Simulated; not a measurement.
# The vacancy V_Sr in SrO (Fm-3m) at charge +1

How does the lattice of SrO (Fm-3m) respond to V_Sr at charge +1, and which states lie at the filling edge? The model is a cell of 54 host atoms with 1 Sr taken out.

Main program and level: unnamed code; plane-wave PAW DFT, r2SCAN; relaxation and single points of a defect supercell at fixed charge in a uniform background.

## Step 1: Set-up

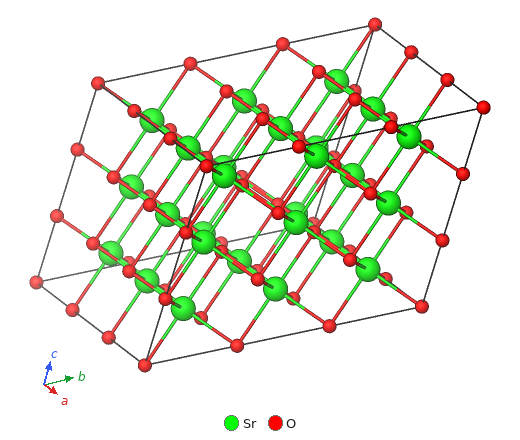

The cell as given, slightly off an axis (strontium green, oxygen red). Bonds to atoms that aren't drawn are left out. Some periodic images of atoms are drawn too.

The cell holds 53 atoms: 26 Sr and 27 O. Cell: a = 10.947 Å, b = 10.947 Å, c = 10.947 Å, α = 60.0°, β = 60.0°, γ = 60.0°. It derives from SrO (space group Fm-3m). Nearest the centre at fractional (0.500, 0.500, 0.500): O29 at 2.58 Å, O45 at 2.58 Å, O35 at 2.58 Å, O51 at 2.58 Å, O47 at 2.58 Å, O33 at 2.58 Å, Sr9 at 3.65 Å, Sr11 at 3.65 Å. The cell carries charge +1.

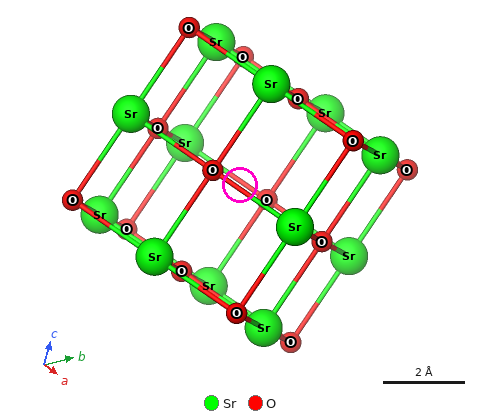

The atoms within 5 Å of the centre. A ring marks the centre wherever it is empty.

The host's dielectric constants go in as inputs: 3.86 for the electrons alone, 21.43 with the ions, computed on the host (DFPT, PBEsol, on the r2SCAN cell), and a cell off the functional's own equilibrium shifts the ionic part.

The cell's shortest repeat is 10.9 Å.

The run is spin-polarised, with the moment locked to 1 μB.

## Step 2: Geometry, r2SCAN

Random displacements of about 0.05 Å break the site symmetry at the start, so that the relaxation can reach a distorted minimum if there is one. Forces are taken at one point at (¼, ¼, ¼). The cell holds 1 electron fewer than the neutral one, with a uniform background that keeps it neutral on the whole. The electron count is odd, so at least one spin is unpaired; this run locks the moment at 1 μB.

qp1_M1.relax/input.yaml reads:

```yaml
crystal:
  lattice:
    - [0.0, 7.74040792, 7.74040792]
    - [7.74040792, 0.0, 7.74040792]
    - [7.74040792, 7.74040792, 0.0]
  atoms:
    - { symbol: Sr, position: [0.16666667, 0.16666667, 0.16666667] }
    - { symbol: O, position: [0.0, 0.0, 0.0] }
    - { symbol: Sr, position: [0.16666667, 0.16666667, 0.5] }
    - { symbol: O, position: [0.0, 0.0, 0.33333333] }
    - { symbol: Sr, position: [0.16666667, 0.16666667, 0.83333333] }
    - { symbol: O, position: [0.0, 0.0, 0.66666667] }
    - { symbol: Sr, position: [0.16666667, 0.5, 0.16666667] }
    - { symbol: O, position: [0.0, 0.33333333, 0.0] }
    - { symbol: Sr, position: [0.16666667, 0.5, 0.5] }
    - { symbol: O, position: [0.0, 0.33333333, 0.33333333] }
    - { symbol: Sr, position: [0.16666667, 0.5, 0.83333333] }
    - { symbol: O, position: [0.0, 0.33333333, 0.66666667] }
    - { symbol: Sr, position: [0.16666667, 0.83333333, 0.16666667] }
    - { symbol: O, position: [0.0, 0.66666667, 0.0] }
    - { symbol: Sr, position: [0.16666667, 0.83333333, 0.5] }
    - { symbol: O, position: [0.0, 0.66666667, 0.33333333] }
    - { symbol: Sr, position: [0.16666667, 0.83333333, 0.83333333] }
    - { symbol: O, position: [0.0, 0.66666667, 0.66666667] }
    - { symbol: Sr, position: [0.5, 0.16666667, 0.16666667] }
    - { symbol: O, position: [0.33333333, 0.0, 0.0] }
    - { symbol: Sr, position: [0.5, 0.16666667, 0.5] }
    - { symbol: O, position: [0.33333333, 0.0, 0.33333333] }
    - { symbol: Sr, position: [0.5, 0.16666667, 0.83333333] }
    - { symbol: O, position: [0.33333333, 0.0, 0.66666667] }
    - { symbol: Sr, position: [0.5, 0.5, 0.16666667] }
    - { symbol: O, position: [0.33333333, 0.33333333, 0.0] }
    - { symbol: O, position: [0.33333333, 0.33333333, 0.33333333] }
    - { symbol: Sr, position: [0.5, 0.5, 0.83333333] }
    - { symbol: O, position: [0.33333333, 0.33333333, 0.66666667] }
    - { symbol: Sr, position: [0.5, 0.83333333, 0.16666667] }
    - { symbol: O, position: [0.33333333, 0.66666667, 0.0] }
    - { symbol: Sr, position: [0.5, 0.83333333, 0.5] }
    - { symbol: O, position: [0.33333333, 0.66666667, 0.33333333] }
    - { symbol: Sr, position: [0.5, 0.83333333, 0.83333333] }
    - { symbol: O, position: [0.33333333, 0.66666667, 0.66666667] }
    - { symbol: Sr, position: [0.83333333, 0.16666667, 0.16666667] }
    - { symbol: O, position: [0.66666667, 0.0, 0.0] }
    - { symbol: Sr, position: [0.83333333, 0.16666667, 0.5] }
    - { symbol: O, position: [0.66666667, 0.0, 0.33333333] }
    - { symbol: Sr, position: [0.83333333, 0.16666667, 0.83333333] }
    - { symbol: O, position: [0.66666667, 0.0, 0.66666667] }
    - { symbol: Sr, position: [0.83333333, 0.5, 0.16666667] }
    - { symbol: O, position: [0.66666667, 0.33333333, 0.0] }
    - { symbol: Sr, position: [0.83333333, 0.5, 0.5] }
    - { symbol: O, position: [0.66666667, 0.33333333, 0.33333333] }
    - { symbol: Sr, position: [0.83333333, 0.5, 0.83333333] }
    - { symbol: O, position: [0.66666667, 0.33333333, 0.66666667] }
    - { symbol: Sr, position: [0.83333333, 0.83333333, 0.16666667] }
    - { symbol: O, position: [0.66666667, 0.66666667, 0.0] }
    - { symbol: Sr, position: [0.83333333, 0.83333333, 0.5] }
    - { symbol: O, position: [0.66666667, 0.66666667, 0.33333333] }
    - { symbol: Sr, position: [0.83333333, 0.83333333, 0.83333333] }
    - { symbol: O, position: [0.66666667, 0.66666667, 0.66666667] }
  host:
    repeats: [3, 3, 3]
    atoms:
      - { symbol: Sr, position: [0.5, 0.5, 0.5] }
      - { symbol: O, position: [0.0, 0.0, 0.0] }
total_charge: 1
basis:
  ecutwfc: 500
  xc_grid: 2
hamiltonian:
  xc: r2scan
  pseudopotentials: { kind: paw, paw: { folder: soft_1 } }
kpoints:
  mp_grid: { grid: [1, 1, 1], shift: [0.25, 0.25, 0.25] }
magnetization:
  spin_polarized: true
  initial_magnetization: 1
  spin_locking: { lock_magnetization: hard }
scf:
  occupations: { method: fixed }
  max_iter: 80
output:
  forces: true
  charged_corrections:
    epsilon: 3.86
    static_epsilon: 21.43
    defect_position: [0.5, 0.5, 0.5]
relax:
  f_tol: 0.02
  max_steps: 80
  random_displacement: { amplitude: 0.05, seed: 8224 }
checkpoint:
  write: "../qp1_M1.relax.run"
  compress: false
  write_wavefunctions: true
  write_every: 100000
```

On the command line:

```
> dft run input.yaml --threads 4 --pin off --max-ram 15073MiB --backend cpu --events-out ev --progress --plain --runs-dir out
```

Numbers of over 12 decimals in the logs are rounded to 6 here.

What it wrote:

```text
[... repeated set-up lines and file paths are left out, and long positions are rounded to six places ...]
Warning: This run holds its total moment fixed (magnetization.spin_locking.lock_magnetization: hard) and mixes its density by anderson or broyden (scf.mixing.algorithm, typed or taken by auto). [...]
Engine: dft, aarch64-unknown-linux-gnu
Pseudopotentials: kind: paw
Pseudopotential: Sr, paw, valence charge 10, recommended cutoff 500 eV (meta_gga), soft_1/Sr.paw
Pseudopotential: O, paw, valence charge 6, recommended cutoff 500 eV (meta_gga), soft_1/O.paw
Functional definition: r2SCAN
  parameter k0 = 0.174
  parameter k1 = 0.065
  parameter a1 = 4.9479
  exchange = r2scan_x(k0 = k0, k1 = k1, a1 = a1)
  correlation = r2scan_c
Crystal: 53 atoms, lattice volume = 927.516 Å³
Basis set: ecut = 500 eV, 23505 PW (Γ), exchange–correlation on 160×160×160 points (8 copies of the dense FFT grid, shifted against one another)
Bands: 264, of which v1, the nominal top of the filled ones, is band 211 counted from 1 (210 counted from 0)
Symmetry: 1 space group operations
k-points: 1
Non-local potential: Sr, projectors of the file, l = 0: 3, l = 1: 2, l = 2: 2
Non-local potential: O, projectors of the file, l = 0: 2, l = 1: 2, l = 2: 1
PAW form: soft (Blöchl's): semilocal exchange-correlation on the pseudo side does not see the compensation charge
PAW frozen core: Sr, regenerated for the run's functional (the file was generated under x = pbe(κ = 0.804, μ = 0.219515), c = pbe(β = 0.066725))
PAW frozen core: O, regenerated for the run's functional (the file was generated under x = pbe(κ = 0.804, μ = 0.219515), c = pbe(β = 0.066725))
PAW one-centre angular grid: Sr, 302 points (default); XC on 160 Gauss nodes
PAW one-centre angular grid: O, 302 points (default); XC on 160 Gauss nodes
Initial density: superposition of atomic densities (chi_scale 0.1, normalization cell, long waves kept (reshape's long-wave potential 0.28 eV rms))
Starting moments: Σ|m| = 1 μB on 53 of 53 sites
Initial wavefunctions: pseudopotential atomic-orbital guess
Functional: x = r2scan, c = r2scan; τ floored in thin density (d = 2e-4 eV/Å³)
SCF iter   1: F=—  HF=-107878.489762 eV  |F-HF|=—  |Δ(HF+E_count)|=         —  Δρ=4.26e-2 (↑3.91e-2 ↓4.26e-2)  dr2=6.68e1  dr2_τ=6.19e-1  dr2_m=1.70e-1  M=1.000 μB ∫|m|=1.098 μB  β_m=1.20  ethr=3.10e-3  ⟨swp⟩=15.0  Hψ=2606  notcnv=0  defer=104
preconditioner: auto → Resta (q_TF=auto, 2.392 Å⁻¹)  ε∞=3.1  [insulator: Δε(μ)=0.137 eV  Ē_g=16.017 eV  n_scr=180 (ndim 8)  ℏωp=23.4 eV  f_vac=0.002  ε∞_Penn≈3.1]
spin=Collinear: Resta preconditioning applied to the charge; magnetization (m = ρ↑ − ρ↓) channel mixes plain (no charge-response kernel on spin).
SCF iter   2: F=—  HF=-107872.843171 eV  |F-HF|=—  |Δ(HF+E_count)|=    5.65e0  Δρ=2.66e-2 (↑2.39e-2 ↓2.66e-2)  dr2=2.51e1  dr2_τ=4.34e-1  dr2_m=1.07e0  M=1.000 μB ∫|m|=2.610 μB  β_m=1.20  ethr=3.10e-3  ⟨swp⟩=4.0  Hψ=959  notcnv=0  defer=103  κ⁻¹=1.0e0(r=1)
SCF iter   3: F=—  HF=-107871.776414 eV  |F-HF|=—  |Δ(HF+E_count)|=    1.07e0  Δρ=1.98e-2 (↑1.38e-2 ↓1.98e-2)  dr2=1.21e1  dr2_τ=1.59e-1  dr2_m=3.89e-1  M=1.000 μB ∫|m|=2.539 μB  β_m=1.20  ethr=3.10e-3  ⟨swp⟩=2.5  Hψ=944  notcnv=0  defer=102  κ⁻¹=2.6e-1(r=2)
SCF iter   4: F=—  HF=-107872.363591 eV  |F-HF|=—  |Δ(HF+E_count)|=   5.87e-1  Δρ=2.25e-2 (↑2.25e-2 ↓2.00e-2)  dr2=2.21e1  dr2_τ=2.61e-1  dr2_m=4.37e-1  M=1.000 μB ∫|m|=1.711 μB  β_m=1.20  ethr=2.88e-3  ⟨swp⟩=2.0  Hψ=535  notcnv=0  defer=101  κ⁻¹=2.2e-1(r=3)
SCF iter   5: F=—  HF=-107872.357975 eV  |F-HF|=—  |Δ(HF+E_count)|=   5.62e-3  Δρ=1.43e-2 (↑1.16e-2 ↓1.43e-2)  dr2=6.98e0  dr2_τ=7.30e-2  dr2_m=3.46e-1  M=1.000 μB ∫|m|=2.967 μB  β_m=1.20  ethr=2.88e-3  ⟨swp⟩=2.0  Hψ=567  notcnv=0  defer=101  κ⁻¹=1.5e-2(r=4)
SCF iter   6: F=—  HF=-107872.828642 eV  |F-HF|=—  |Δ(HF+E_count)|=   4.71e-1  Δρ=1.36e-2 (↑9.04e-3 ↓1.36e-2)  dr2=6.07e0  dr2_τ=5.29e-2  dr2_m=2.43e-1  M=1.000 μB ∫|m|=3.146 μB  β_m=1.20  ethr=1.66e-3  ⟨swp⟩=3.0  Hψ=710  notcnv=0  defer=102  κ⁻¹=1.0e-2(r=5)
SCF iter   7: F=—  HF=-107872.751440 eV  |F-HF|=—  |Δ(HF+E_count)|=   7.72e-2  Δρ=9.64e-3 (↑7.46e-3 ↓9.64e-3)  dr2=3.58e0  dr2_τ=2.93e-2  dr2_m=7.55e-2  M=1.000 μB ∫|m|=3.084 μB  β_m=1.20  ethr=1.44e-3  ⟨swp⟩=2.0  Hψ=567  notcnv=0  defer=102  κ⁻¹=5.5e-3(r=6)
SCF iter   8: F=—  HF=-107872.720781 eV  |F-HF|=—  |Δ(HF+E_count)|=   3.07e-2  Δρ=8.95e-3 (↑8.95e-3 ↓5.87e-3)  dr2=2.44e0  dr2_τ=1.67e-2  dr2_m=8.98e-2  M=1.000 μB ∫|m|=3.190 μB  β_m=1.20  ethr=8.51e-4  ⟨swp⟩=2.5  Hψ=705  notcnv=0  defer=102  κ⁻¹=1.0e-3(r=7)
SCF iter   9: F=—  HF=-107872.699818 eV  |F-HF|=—  |Δ(HF+E_count)|=   2.10e-2  Δρ=5.73e-3 (↑5.44e-3 ↓5.73e-3)  dr2=1.44e0  dr2_τ=1.15e-2  dr2_m=2.31e-2  M=1.000 μB ∫|m|=3.085 μB  β_m=1.20  ethr=5.79e-4  ⟨swp⟩=1.5  Hψ=565  notcnv=0  defer=102  κ⁻¹=1.0e-3(r=8)
SCF iter  10: F=—  HF=-107872.742697 eV  |F-HF|=—  |Δ(HF+E_count)|=   4.29e-2  Δρ=7.97e-3 (↑7.97e-3 ↓4.80e-3)  dr2=1.40e0  dr2_τ=1.98e-2  dr2_m=1.41e-1  M=1.000 μB ∫|m|=3.112 μB  β_m=1.20  ethr=3.41e-4  ⟨swp⟩=3.5  Hψ=525  notcnv=0  defer=103  κ⁻¹=1.4e-3(r=8)
[...]
relax step   5: F+E_penalty+E_count = -107874.29929812 eV  Δ(F+E_penalty+E_count) = -9.545e-4 eV  max|allowed force component| = 1.151e-2 eV/Å  Δτ_max = 0.0089 Å  (17 SCF iters, accepted)
NSCF: frozen V_eff on 1 k-points
the band table was solved once a step of the walk had ended and its energy, with any forces and stress, was formed, with the checks that follow a solve (2747 applications of the Hamiltonian). They found nothing against the state; [...]
iter 1 solved again at ethr=2.93e-12 eV; its pass at ethr=3.10e-3 eV (dr2=1.23e-8 eV) is discarded
SCF iter   1: F=—  HF=-107874.299298 eV  |F-HF|=—  |Δ(HF+E_count)|=         —  Δρ=7.69e-7 (↑7.69e-7 ↓7.03e-7)  dr2=1.23e-8  dr2_τ=1.42e-10  dr2_m=1.09e-9  M=1.000 μB ∫|m|=3.136 μB  β_m=1.20  ethr=2.93e-12  ⟨swp⟩=2.0  Hψ=1738  notcnv=0
SCF iter   2: F=-107874.299298 eV  HF=-107874.299298 eV  |F-HF|=1.05e-9  |Δ(HF+E_count)|=  4.22e-10  Δρ=6.81e-7 (↑6.81e-7 ↓5.23e-7)  dr2=5.94e-9  dr2_τ=9.62e-11  dr2_m=6.11e-10  M=1.000 μB ∫|m|=3.136 μB  ethr=2.92e-12  ⟨swp⟩=3.0  Hψ=995  notcnv=0
SCF 6 converged in 2 iterations: F = -107874.299298 eV  dr2 = 5.94e-9
NSCF: frozen V_eff on 1 k-points
the band table was solved once a step of the walk had ended and its energy, with any forces and stress, was formed, with the checks that follow a solve (1871 applications of the Hamiltonian). They found nothing against the state; [...]
SCF converged after 2 iterations
Stability not checked: this state was not tested for a lower state beside it, because the mixer in use, unlike msr1, does not test its closes by its own steps (another_mixer; see scf.mixing.algorithm and scf.lower_state_search)
Magnetization: 1.0000 μB (211.0000 up, 210.0000 down)
Absolute magnetization: 3.1493 μB (∫|ρ↑−ρ↓|, with the PAW one-centre terms)
Spin contamination: 0.9843 ħ² per cell (⟨S²⟩ above its minimum at these occupations)
Per-site moments (μB) at R_I (Å): [(0.000526004, 1.062213), (0.247739, 1.055874), (0.000430026, 1.061471), [... 50 left out ...]
Free energy (F): -107874.299298 eV
Harris-Foulkes:  -107874.299298 eV  (|F-HF|=1.05e-9)
Internal energy: -107874.299298 eV  (E = F + TS)
E sigma→0 (E₀):  -107874.299298 eV
Fermi energy:    6.947813 (↑ 6.947813, ↓ 6.938617) eV
--- Per-component energies (eV) ---
  E_band       = -2043.263635
  E_kinetic    = 10690.048859
  E_local      = -24511.671394  (includes V_loc(G=0)·N_el)
  E_nonlocal   = 7441.757617
  E_hartree    = 6750.619596
  E_xc         = -6245.429759
  E_vxc        = -7252.965882  (∫ρ·V_xc dr)
  E_paw        = -74945.323809  (= ΣΔE_a)
  E_vpaw       = -2329.990133  (= ΣTr[D̂ρ^β])
  E_aug_tail   = 0.007273  (compensation charges beyond the density's cutoff)
  E_vtau       = 418.310544  (kinetic-family band-sum trace: ∫τ·v_τ [+ j·A + Jᵃ·Aᵃ] dr)
  E_ewald      = -27049.648329
  E_core_change = -4.659352  (= ΣΔE_core)
  E_smearing   = -0.000000  (= −TS)
  E_closure    = 0.000000  (closes the sum)
  E_deformation_potential = 17.999745  (in the stress; not in F)
  Σ components = -107874.299298   (vs F -107874.299298, Δ=0.00e0)
--- Forces (eV/Å), atoms counted from 1 ---
  atom   1  Sr    -0.00416758    -0.00319036    -0.00279987
  atom   2  O     -0.00525379    -0.00046335    -0.00016549
  [... 6 atoms left out ...]
  atom   9  Sr    -0.00287217     0.00211790     0.00151919
  [... 1 atom left out ...]
  atom  11  Sr     0.00024167     0.00310650     0.00141180
  [... 3 atoms left out ...]
  atom  15  Sr    -0.00239894    -0.00192634     0.00040516
  [... 5 atoms left out ...]
  atom  21  Sr    -0.00140262     0.00082018     0.01144539
  [... 7 atoms left out ...]
  atom  29  O      0.00021876    -0.00227613    -0.00652222
  [... 3 atoms left out ...]
  atom  33  O      0.00167296    -0.00291697    -0.00033735
  [... 1 atom left out ...]
  atom  35  O      0.00484834    -0.00084701    -0.00068505
  [... 9 atoms left out ...]
  atom  45  O     -0.00484803     0.00080500    -0.00002744
  [... 1 atom left out ...]
  atom  47  O      0.00082238     0.00419088     0.00244994
  [... 3 atoms left out ...]
  atom  51  O      0.00211489     0.00082352     0.00419738
  [... 2 atoms left out ...]
  max |Σ_I F_I| component: 1.98e-2 eV/Å
--- Charged-cell corrections in eV (Makov–Payne, q = +1.000 e, ε = 21.430) ---
  F (periodic)     = -107874.299298  (uncorrected; the corrections below are reported, never added to it)
  E_corr1          = +0.099502  (monopole, q²α_M/2εL)
  F Makov-Payne    = -107874.199796  (F + E_corr1; no measured alignment; for a localised charge, not one spread in a band: unchecked)
  no potential alignment in this run, which stands beside a crystal: run the host's input off dft write-host-input, and read the two finished runs by dft place-levels (neither reads a slab, a wire or a sheet, whose cell leaves a vacuum)
--- Band table (eV) ---
  k-point 0 ↑: bands = ["-26.2545", "-26.2058", "-26.1848", "-26.1835", [... 256 left out ...] "15.1181", "15.1220", "15.2062", "15.2121"]
  k-point 0 ↓: bands = ["-26.2552", "-26.2072", "-26.1866", "-26.1854", [... 256 left out ...] "15.1221", "15.1234", "15.2133", "15.2212"]
--- Relaxed structure (5 steps of the walk, 5 accepted, 0 SCFs on fresh bases) ---
  F+E_penalty+E_count = -107874.29929812 eV   max|allowed force component| = 1.151e-2 eV/Å
  atoms:
    - { symbol: Sr, position: [0.166206, 0.167009, 0.166439] }
    - { symbol: O, position: [-0.000368, 0.000569, 0.000537] }
    [... 6 atoms left out ...]
    - { symbol: Sr, position: [0.170326, 0.500629, 0.500385] }
    [... 1 atom left out ...]
    - { symbol: Sr, position: [0.170572, 0.500408, 0.829818] }
    [... 3 atoms left out ...]
    - { symbol: Sr, position: [0.171146, 0.829042, 0.500481] }
    [... 5 atoms left out ...]
    - { symbol: Sr, position: [0.499719, 0.170978, 0.500511] }
    [... 7 atoms left out ...]
    - { symbol: O, position: [0.319413, 0.320084, 0.680884] }
    [... 3 atoms left out ...]
    - { symbol: O, position: [0.319611, 0.680691, 0.320042] }
    [... 1 atom left out ...]
    - { symbol: O, position: [0.319505, 0.680590, 0.680765] }
    [... 9 atoms left out ...]
    - { symbol: O, position: [0.679925, 0.320361, 0.320100] }
    [... 1 atom left out ...]
    - { symbol: O, position: [0.679843, 0.320185, 0.680784] }
    [... 3 atoms left out ...]
    - { symbol: O, position: [0.680105, 0.680799, 0.319930] }
    [... 2 atoms left out ...]
```

Run time: 10 min. Hardware: 4 threads of Arm Neoverse V1, shared host; peak memory 3.7 GiB.

The steps of the relaxation:

```csv
step,energy less that of the first step (eV),largest force component (eV/Å)
1,0.0000,1.1951
2,-1.0876,0.3898
3,-1.3252,0.1450
4,-1.3386,0.0424
5,-1.3395,0.0115
```

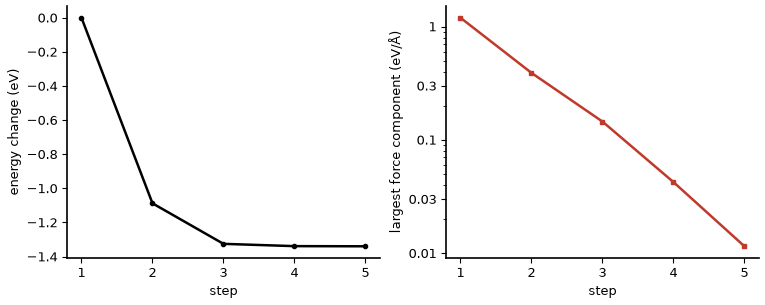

Energy and largest force along the relaxation.

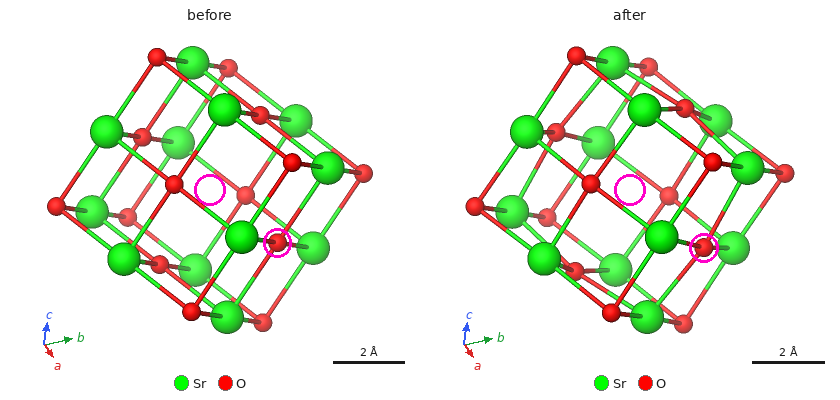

Before and after: the atoms that start within 5 Å of the centre. O51, which moves most, is ringed if it is among them. A ring with no atom in it marks the empty centre.

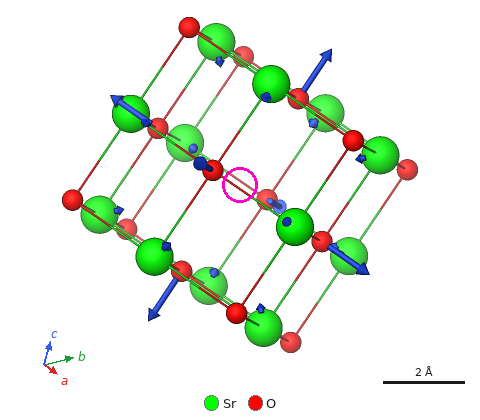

Displacements in the relaxation from the typed sites near the centre, exaggerated, the mean shift taken out; the longest in the cell stands for 0.21 Å. A ring marks the centre wherever it is empty.

The atoms that moved most (Å, from the sites as typed, ahead of the random displacement, the mean shift of all atoms taken out):

```csv
atom,dx,dy,dz,length
O51,-0.001,-0.001,0.212,0.212
O29,0.001,0.001,-0.212,0.212
O33,-0.001,-0.210,0.001,0.210
O47,0.001,0.210,-0.001,0.210
O35,0.210,0.001,-0.001,0.210
O45,-0.210,-0.001,0.001,0.210
Sr15,-0.036,0.037,0.000,0.052
Sr28,-0.035,-0.036,-0.003,0.050
```

The largest force component ends at 0.0115 eV/Å, within the tolerance of 0.02 eV/Å. The energy fell by 1.34 eV, counted from the randomly displaced start.

The atoms nearest to the centre after the run:

```csv
atom,distance (Å)
O45,2.783
O33,2.789
O29,2.790
O47,2.791
O51,2.794
O35,2.797
Sr38,3.595
Sr25,3.596
Sr21,3.600
Sr15,3.601
Sr42,3.603
Sr9,3.603
Sr28,3.605
Sr23,3.606
Sr30,3.606
Sr44,3.608
```

(Part 1 of 2 ends here.)

[Logs are printed without paths, hosts, clocks, repeated set-up lines and the standing remarks that a program may print on its own settings, such as how far it seeks lower states.]

[Hosts, paths, dates, database ids (printed as entryN), source tags and the programs' standing remarks are cut or masked in the printed files.]

[A defect's name tells the site on which it was built; relaxed atoms can leave that site.]

[For some hosts the program warned that the k-mesh of the response run may be too coarse for force constants and the static dielectric constant; such warnings are not shown here.]
